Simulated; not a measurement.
# Unfolded bands of ZrPt₃

ZrPt₃ in the cubic space group Pm3̄m, a = 3.990 Å. Its primitive cell is four times as large as that of a simpler lattice with one atom a cell, if the elements that take turns on its sites are counted as one. Each dot is a state; its area is the share of a small-cell state that it holds at that k. Taken from an r²SCAN calculation by the program (a plane-wave cutoff of 500 eV and 8 × 8 × 8 k-points). Zero is the Fermi level. Labels are those of the small cell's zone, taken as ideal.

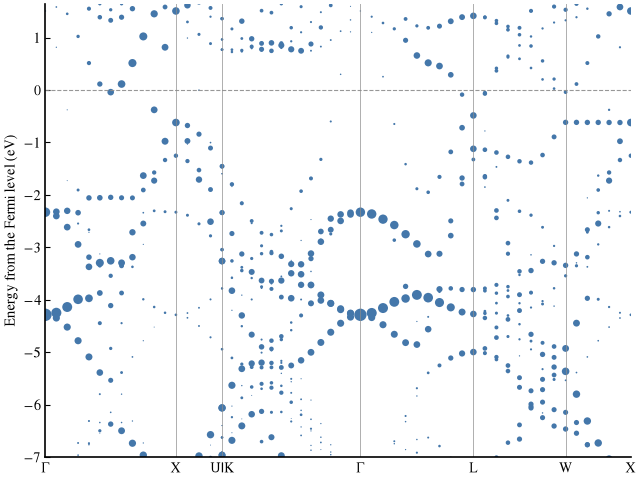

Levels that hold at least 0.8 of a state, those at one energy counted together, carry 38 % of the filled weight down to −5.0 eV, fragments under one half 32 %. Parts of the simple lattice's bands survive, others are split by the order. Deeper bands aren't counted, and may be mixed less or more.

**Why are some of the bands faint?** The true cell is four times as large, so four wave vectors of the small cell fold onto one, and the order mixes their states. A state's shares over them add up to one. A state that is faint here has its weight at the others.

At this cell the functional itself gives a pressure of 6 GPa. The run has no spin–orbit coupling, which matters for Pt.

Run time: 23 s on 4 threads of AMD EPYC 7R43 (Zen 3), shared host (SCF, states at listed k-points, bands and DOS, r2SCAN, ZrPt3, 4 atoms, k-mesh 8×8×8, cutoff 500 eV, dense mesh 12×12×12).
